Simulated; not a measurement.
# B₂ClH₆NSi: one molecule under many settings, part 2 of 2

Gaussian basis; the settings change from run to run. Earlier steps stand in the parts before.

### Step 8. SVWN5/cc-pVTZ

Options: relativity set to none, high accuracy.

in.yaml

```yaml
crystal:
  periodic: [false, false, false]
  atoms:
    - {symbol: B, position_ang: [-0.204234, 1.852951, 1.269719]}
    - {symbol: Si, position_ang: [-0.540789, -0.055267, 0.796505]}
    - {symbol: Cl, position_ang: [0.659408, -1.367298, 1.900962]}
    - {symbol: B, position_ang: [-0.162074, -0.409436, -1.156870]}
    - {symbol: N, position_ang: [0.821074, -1.326367, -1.470217]}
    - {symbol: H, position_ang: [0.714357, 2.211629, 1.943540]}
    - {symbol: H, position_ang: [-0.931700, 2.688611, 0.815541]}
    - {symbol: H, position_ang: [-1.952247, -0.402016, 1.134641]}
    - {symbol: H, position_ang: [-0.751667, 0.148777, -2.037207]}
    - {symbol: H, position_ang: [1.074663, -1.572083, -2.413489]}
    - {symbol: H, position_ang: [1.338708, -1.826403, -0.762623]}
basis:
  gaussian: {orbitals: cc-pVTZ}
hamiltonian: {xc: {name: SVWN5}, pseudopotentials: {relativity: none}}
accuracy: high
output: {forces: true}
```

On the command line:

```sh
$ dft run in.yaml --threads 4 --pin off --events-out ev --progress --plain --max-ram 10444MiB
```

Output:

```text
Functional definition: SVWN5
  name "SVWN5"
  cite "Dirac, Proc. Camb. Phil. Soc. 26, 376 (1930) doi:10.1017/S0305004100016108"
  cite "Slater, Phys. Rev. 81, 385 (1951) doi:10.1103/PhysRev.81.385"
  cite "Vosko, Wilk & Nusair, Can. J. Phys. 58, 1200 (1980) doi:10.1139/p80-159"
  exchange = slater_x
  correlation = vwn5_c
4254 factors; integrals over basis functions are off by at most 1.3e-8 eV
mean field evaluation 1: about -23232.9897 eV, gradient 7.0e1 eV
mean field evaluation 2: about -23198.7667 eV, gradient 1.2e2 eV
mean field evaluation 4: about -23243.0334 eV, gradient 1.1e1 eV
mean field evaluation 8: about -23243.4182 eV, gradient 4.9e-1 eV
mean field evaluation 16: about -23243.4189 eV, gradient 4.8e-5 eV
mean field -23243.41886818 eV, -854.1798884505 hartree, gradient 6.7e-8 eV, S^2 0.000000; 0 other end points of the search recorded, 0 dependent functions left out
the calculation of the forces begins
reference -23243.41887249 eV, -854.1798886090 hartree; 27, 27 occupied and 215, 215 virtual orbitals, 4254 factors
Total energy: -23243.41887249 eV, -854.1798886090 hartree
Atom 0 at    -0.204234     1.852951     1.269719 Å, force    -0.098205    -0.444064    -0.125233 eV/Å
Atom 1 at    -0.540789    -0.055267     0.796505 Å, force     0.291428     0.368180    -0.107338 eV/Å
Atom 2 at     0.659408    -1.367298     1.900962 Å, force     0.048307    -0.066082    -0.056854 eV/Å
Atom 3 at    -0.162074    -0.409436    -1.156870 Å, force     0.161274    -0.146748     0.152770 eV/Å
Atom 4 at     0.821074    -1.326367    -1.470217 Å, force    -0.524656     0.499372     0.190166 eV/Å
Atom 5 at     0.714357     2.211629     1.943540 Å, force     0.154685     0.027660     0.105700 eV/Å
Atom 6 at    -0.931700     2.688611     0.815541 Å, force    -0.119945     0.106486    -0.084262 eV/Å
Atom 7 at    -1.952247    -0.402016     1.134641 Å, force    -0.204133    -0.057669     0.026852 eV/Å
Atom 8 at    -0.751667     0.148777    -2.037207 Å, force    -0.082237     0.076060    -0.093822 eV/Å
Atom 9 at     1.074663    -1.572083    -2.413489 Å, force     0.104114    -0.105914    -0.481435 eV/Å
Atom 10 at     1.338708    -1.826403    -0.762623 Å, force     0.269368    -0.257281     0.473458 eV/Å
Dipole moment:     0.138912    -0.091336    -0.458293 e Å
```

Wall time 29 s (4 threads, shared host); peak memory 1.5 GiB.

Largest force 0.749 eV/Å, dipole 2.34 D.

### Step 9. revPBE0/aug-cc-pVDZ

This run has D4 dispersion.

in.yaml, as its differences from that of step 8:

```diff
@@ -15,5 +15,3 @@
 basis:
-  gaussian: {orbitals: cc-pVTZ}
-hamiltonian: {xc: {name: SVWN5}, pseudopotentials: {relativity: none}}
-accuracy: high
-output: {forces: true}
+  gaussian: {orbitals: aug-cc-pVDZ}
+hamiltonian: {xc: {name: revPBE0}, dispersion: d4}
```

Launched as before.

Output:

```text
Functional definition: revPBE0
  name "revPBE0"
  cite "Zhang & Yang, Phys. Rev. Lett. 80, 890 (1998) doi:10.1103/PhysRevLett.80.890"
  cite "Adamo & Barone, J. Chem. Phys. 110, 6158 (1999) doi:10.1063/1.478522"
  cite "Perdew, Burke & Ernzerhof, Phys. Rev. Lett. 77, 3865 (1996) doi:10.1103/PhysRevLett.77.3865"
  parameter a = 0.25
  parameter kappa = 1.245
  parameter beta = 0.06672455060314922
  exchange = (1 - a)*pbe_x(kappa = kappa, mu = beta*pi^2/3) + a*exact_x
  correlation = pbe_c(beta = beta)
1723 factors; their error is unknown
mean field evaluation 1: about -23330.9082 eV, gradient 5.5e1 eV
mean field evaluation 2: about -23324.1680 eV, gradient 7.5e1 eV
mean field evaluation 4: about -23337.7212 eV, gradient 3.2e0 eV
mean field evaluation 8: about -23337.7544 eV, gradient 3.7e-2 eV
mean field evaluation 16: about -23337.8704 eV, gradient 3.8e-5 eV
mean field -23337.87043455 eV, -857.6509194929 hartree, gradient 3.8e-5 eV, S^2 0.000000; 0 other end points of the search recorded, 0 dependent functions left out
reference -23337.87051862 eV, -857.6509225824 hartree; 27, 27 occupied and 150, 150 virtual orbitals, 1723 factors
Total energy: -23338.44800015 eV, -857.6721446373 hartree
```

Run time: 5.5 s. Hardware: 4 threads, shared host; peak memory 0.4 GiB.

### Step 10. wB97M-V/def2-SVPD

This run has unrestricted orbitals, atoms shaken by 0.15 Å, high accuracy.

in.yaml

```yaml
crystal:
  periodic: [false, false, false]
  atoms:
    - {symbol: B, position_ang: [-0.050334, 2.066584, 1.262910]}
    - {symbol: Si, position_ang: [-0.419977, -0.060473, 0.497048]}
    - {symbol: Cl, position_ang: [0.767668, -1.364875, 1.832956]}
    - {symbol: B, position_ang: [-0.003754, -0.721581, -1.430572]}
    - {symbol: N, position_ang: [0.475798, -1.331532, -1.373902]}
    - {symbol: H, position_ang: [0.602927, 2.222328, 1.827015]}
    - {symbol: H, position_ang: [-0.977335, 2.773331, 1.015545]}
    - {symbol: H, position_ang: [-1.819758, -0.452621, 0.976026]}
    - {symbol: H, position_ang: [-0.470516, 0.504316, -1.922263]}
    - {symbol: H, position_ang: [0.890332, -1.436434, -2.372912]}
    - {symbol: H, position_ang: [1.403222, -1.940628, -1.090046]}
basis:
  gaussian: {orbitals: def2-SVPD}
magnetization: {spin_polarized: true, initial_magnetization: 0}
hamiltonian: {xc: {name: wB97M-V}}
accuracy: high
output: {forces: true}
```

The command is unchanged.

Output:

```text
Functional definition: wB97M-V
  name "wB97M-V"
  cite "Mardirossian & Head-Gordon, J. Chem. Phys. 144, 214110 (2016) doi:10.1063/1.4952647"
  cite "Becke, J. Chem. Phys. 107, 8554 (1997) doi:10.1063/1.475007"
  cite "Vydrov & Van Voorhis, J. Chem. Phys. 133, 244103 (2010) doi:10.1063/1.3521275"
  # Of w^i u^j: cxij and so on, Table III.
  parameter omega = 0.3/bohr
  parameter cx = 0.15
  parameter cx01 = 1.007
  parameter cx10 = 0.259
  parameter css00 = 0.443
  parameter css04 = -1.437
  parameter css10 = -4.535
  parameter css20 = -3.390
  parameter css43 = 4.278
  parameter cos00 = 1.000
  parameter cos10 = 1.358
  parameter cos20 = 2.924
  parameter cos21 = -8.812
  parameter cos60 = -1.390
  parameter cos61 = 9.142
  parameter b = 6.0
  parameter c = 0.01
  gx(w, u) = 1 - cx + cx01*u + cx10*w
  gss(w, u) = css00 + css04*u^4 + css10*w + css20*w^2 + css43*w^4*u^3
  gos(w, u) = cos00 + cos10*w + (cos20 + cos21*u)*w^2 + (cos60 + cos61*u)*w^6
  exchange = spin_sum(e_x_unif_sr(omega)*gx(b97_w, b97_u_x)) + cx*exact_x_sr(omega) + exact_x_lr(omega)
  correlation = spin_sum(e_c_pw_mod_same_spin*gss(b97_w, b97_u_same))
      + integral(e_c_pw_mod_opposite_spin*gos(b97_w_opposite, b97_u_opposite)) + vv10(b, c)
3164 factors; integrals over basis functions are off by at most 4.1e-9 eV
666 factors; integrals over basis functions are off by at most 2.0e-9 eV
mean field evaluation 1: about -23282.2584 eV, gradient 5.2e1 eV
mean field evaluation 2: about -23283.2274 eV, gradient 5.0e1 eV
mean field evaluation 4: about -23293.1491 eV, gradient 1.5e0 eV
mean field evaluation 8: about -23293.2806 eV, gradient 1.9e-1 eV
mean field evaluation 16: about -23293.2815 eV, gradient 1.5e-3 eV
mean field evaluation 32: about -23291.9763 eV, gradient 5.8e0 eV
mean field -23293.28151554 eV, -856.0123069430 hartree, gradient 5.0e-8 eV, S^2 0.000000; 1 other end points of the search recorded, 0 dependent functions left out
the calculation of the forces begins
reference -23293.28152238 eV, -856.0123071940 hartree; 27, 27 occupied and 132, 132 virtual orbitals, 3164 factors
Total energy: -23293.28152238 eV, -856.0123071940 hartree
Atom 0 at    -0.050334     2.066584     1.262910 Å, force   -15.008092    -5.916915   -12.335813 eV/Å
Atom 1 at    -0.419977    -0.060473     0.497048 Å, force    -0.558242     1.853879     2.682144 eV/Å
Atom 2 at     0.767668    -1.364875     1.832956 Å, force    -0.099353     0.240135    -0.542466 eV/Å
Atom 3 at    -0.003754    -0.721581    -1.430572 Å, force  -118.885954   151.083679    -8.040909 eV/Å
Atom 4 at     0.475798    -1.331532    -1.373902 Å, force   122.690581  -148.892876     7.922608 eV/Å
Atom 5 at     0.602927     2.222328     1.827015 Å, force    14.188872     3.558089    11.781088 eV/Å
Atom 6 at    -0.977335     2.773331     1.015545 Å, force     0.237957     0.352503    -0.131386 eV/Å
Atom 7 at    -1.819758    -0.452621     0.976026 Å, force     0.306222     0.369751    -0.095210 eV/Å
Atom 8 at    -0.470516     0.504316    -1.922263 Å, force     0.663469    -2.514856    -0.867107 eV/Å
Atom 9 at     0.890332    -1.436434    -2.372912 Å, force     0.297850    -1.082600    -1.149470 eV/Å
Atom 10 at     1.403222    -1.940628    -1.090046 Å, force    -3.833310     0.949210     0.776521 eV/Å
Dipole moment:     0.400319    -0.178133    -0.903892 e Å
```

It took 2 min on 4 threads, shared host; peak memory 2.1 GiB.

Largest force 193.093 eV/Å, dipole 4.82 D, ⟨S²⟩ 0.000.

### Step 11. The runs in one table

| level | charge | multiplicity | geometry | functions | energy (eV) | time |
| --- | --- | --- | --- | --- | --- | --- |
| CAM-B3LYP/6-31G | -1 | 2 | scaled | 65 | -23334.891 | 4.7 s |
| PBEsol/def2-mTZVPP | 0 | 1 | shaken | 146 | -23278.651 | 10 s |
| revPBE/ANO-RCC-VTZP | 0 | 1 | relaxed, point charge | 242 | -23395.886 | 11 s |
| r2SCANh/pcseg-2 | 0 | 1 | shaken | 242 | -23340.218 | 8.6 s |
| SVWN5/aug-cc-pVDZ | 0 | 1 | relaxed | 177 | -23241.559 | 18 s |
| r2SCAN/cc-pVDZ | 0 | 1 | shaken, point charge | 108 | -23382.864 | 11 s |
| SVWN5/cc-pVTZ | 0 | 1 | relaxed | 242 | -23243.419 | 29 s |
| revPBE0/aug-cc-pVDZ | 0 | 1 | relaxed | 177 | -23338.448 | 5.5 s |
| wB97M-V/def2-SVPD | 0 | 1 | shaken | 159 | -23293.282 | 2 min |

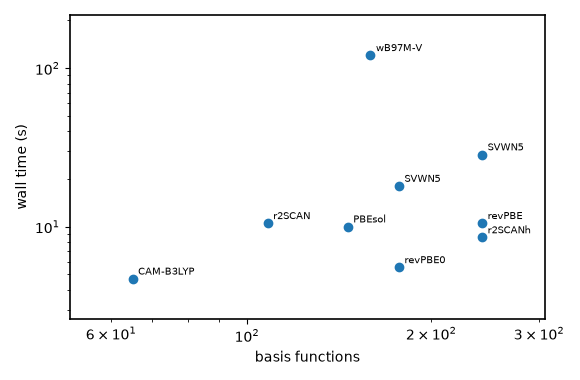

Wall time against the number of basis functions (shared host).

### Step 12. Summary of results

The summary covers parts 1 to 2.

| quantity | value |
| --- | --- |
| runs | 9 |
| quickest | CAM-B3LYP/6-31G, 4.7 s |
| slowest | wB97M-V/def2-SVPD, 2 min |
| spread of total energies, same state and geometry | 96.9 eV |
| dipole, same state and geometry | 2.27 to 2.34 D |

**Reading.** wB97M-V/def2-SVPD took 26 times as long as CAM-B3LYP/6-31G. The jobs differ in tasks and options as well as level. The totals spread over 97 eV; they can't be compared across methods or bases. At the PBE0-D4/def2-TZVP geometry and in the same state, runs without warnings or point charges leave forces up to 0.80 eV/Å (SVWN5/aug-cc-pVDZ), against 193.1 eV/Å where the atoms were moved.
